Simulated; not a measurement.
# CaGaSiH: a trial structure relaxed

Where does CaGaSiH go from the start given, structure reported for this formula (P3m1, No. 156)?

Program: an electronic-structure code. Level of theory: DFT r2SCAN, scalar-relativistic, plane waves, PAW. These are calculated values, not measurements.

### Step 1. Starting point

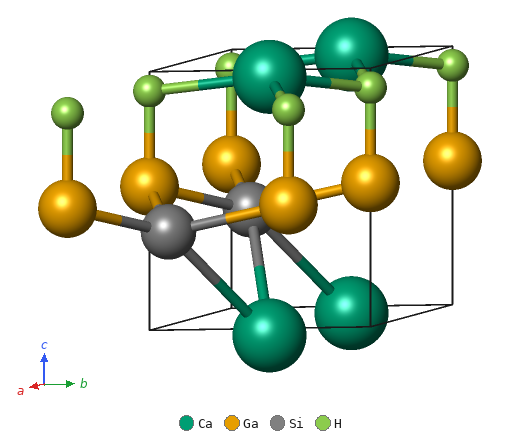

The starting structure, seen slightly off an axis (calcium teal, gallium amber, silicon grey, hydrogen green). 2×1×1 cells are drawn. Atoms on the faces are drawn again on the opposite ones.

Coordinates:

```cif
data_structure
_symmetry_space_group_name_H-M 'P3m1'
_symmetry_Int_Tables_number 156
_cell_length_a 4.0911
_cell_length_b 4.0911
_cell_length_c 4.7628
_cell_angle_alpha 90.000
_cell_angle_beta 90.000
_cell_angle_gamma 120.000
_cell_volume 69.04
loop_
_atom_site_label
_atom_site_type_symbol
_atom_site_symmetry_multiplicity
_atom_site_Wyckoff_symbol
_atom_site_fract_x
_atom_site_fract_y
_atom_site_fract_z
_atom_site_occupancy
Ca1 Ca 1 b 0.33333 0.66667 0.00000 1
Ga1 Ga 1 a 0.00000 0.00000 0.55680 1
Si1 Si 1 c 0.66667 0.33333 0.43370 1
H1 H 1 a 0.00000 0.00000 0.92500 1
```

### Step 2. Probe: one point at the start

Input file input.yaml:

```yaml
crystal:
  lattice:
    - [4.0911015028, 0.0, 0.0]
    - [-2.0455507514, 3.5429978309, 0.0]
    - [0.0, 0.0, 4.7628]
  atoms:
    - { symbol: Ca, position: [0.3333333333, 0.6666666667, 0.0] }
    - { symbol: Ga, position: [0.0, 0.0, 0.5568] }
    - { symbol: Si, position: [0.6666666667, 0.3333333333, 0.4337] }
    - { symbol: H, position: [0.0, 0.0, 0.925] }
basis:
  ecutwfc: 500
kpoints:
  mp_grid: { grid: [6, 6, 4] }
hamiltonian:
  xc: r2scan
scf:
  occupations: { method: gaussian, width: 0.1 }
  lower_state_search: "off"
output:
  forces: true
  stress: true
  eigenvalues: true
```

Run with:

```
> dft run input.yaml --threads 1 --pin off --max-ram 2560MiB --backend cpu --events-out ev --progress --plain --runs-dir out
```

Log, shortened:

```text
Warning: RAYON_NUM_THREADS=1 ignored (pool sized by the plan → 1); use --threads N
[...]
Pseudopotentials: kind: paw
Pseudopotential: Ca, paw, valence charge 10, recommended cutoff 500 eV (meta_gga), Ca.paw
Pseudopotential: Ga, paw, valence charge 13, recommended cutoff 500 eV (meta_gga), Ga.paw
Pseudopotential: Si, paw, valence charge 4, recommended cutoff 500 eV (meta_gga), Si.paw
Pseudopotential: H, paw, valence charge 1, recommended cutoff 500 eV (meta_gga), H.paw
Functional definition: r2SCAN
[...]
Crystal: 4 atoms, lattice volume = 69.036 Å³
Basis set: ecut = 500 eV, 1763 PW (Γ), exchange–correlation on 120×120×144 points (64 copies of the dense FFT grid, shifted against one another)
Bands: 18, of which v1, the nominal top of the filled ones, is band 14 counted from 1 (13 counted from 0)
Symmetry: 6 space group operations
Space group: P3m1 (ITA 156), of the structure as read, at distance tolerance 4.1e-5 Å
k-points: 24 of 144 (time reversal used)
[...]
SCF iter   1: F=-6268.756264 eV  HF=-6268.736736 eV  |F-HF|=1.95e-2  |Δ(HF+E_count)|=         —  Δρ=7.18e-3  dr2=3.81e-2  dr2_τ=1.10e-2  ethr=1.77e-3  ⟨swp⟩=7.0  Hψ=2623  notcnv=0
[...]
SCF iter   7: F=-6268.785166 eV  HF=-6268.785166 eV  |F-HF|=1.57e-8  |Δ(HF+E_count)|=   2.19e-7  Δρ=5.58e-6  dr2=2.33e-8  dr2_τ=4.77e-10  ethr=3.57e-10  ⟨swp⟩=6.2  Hψ=2250  notcnv=0
[...]
SCF converged after 7 iterations
Free energy (F): -6268.785166 eV
[...]
E sigma→0 (E₀):  -6268.785165 eV
Entropy (-TS):   -0.000004 eV (-0.001 meV/atom)
Fermi energy:    8.154076 eV
[...]
--- Forces (eV/Å), atoms counted from 1 ---
  atom   1  Ca     0.00000000     0.00000000    -0.02262099
  atom   2  Ga     0.00000000     0.00000000     0.04532692
  atom   3  Si     0.00000000     0.00000000     0.11381045
  atom   4  H     -0.00000000     0.00000000    -0.13652055
[...]
--- Stress (GPa, compression-positive) ---
       -1.266907       0.000000       0.000000
       -0.000000      -1.266907      -0.000000
        0.000000      -0.000000      -0.861037
  P = ⅓ Tr σ = -1.1316 GPa (-11.316 kbar)
--- Band table (eV; the first three rows and the last of 24) ---
  k-point 0: bands = ["-35.1890", "-15.3881", "-15.2668", "-15.2668", "-7.6225", "-7.5502", "-7.5502", "-7.4952", "-7.4952", "-3.1912", "2.9778", "5.6406", "7.1297", "7.1297", "9.3037", "11.0548", "11.0548", "11.7691"]
[...]
```

Wall time 8.1 s (1 thread of Arm Neoverse V2, shared host); peak memory 0.48 GiB.

Read-out: pressure -1.1 GPa, largest force 0.14 eV/Å, gap on this mesh 0.49 eV. By this gap the next run takes a mesh of 12×12×8 and a smearing of 0.02 eV.

(Part 1 of 2 ends here.)
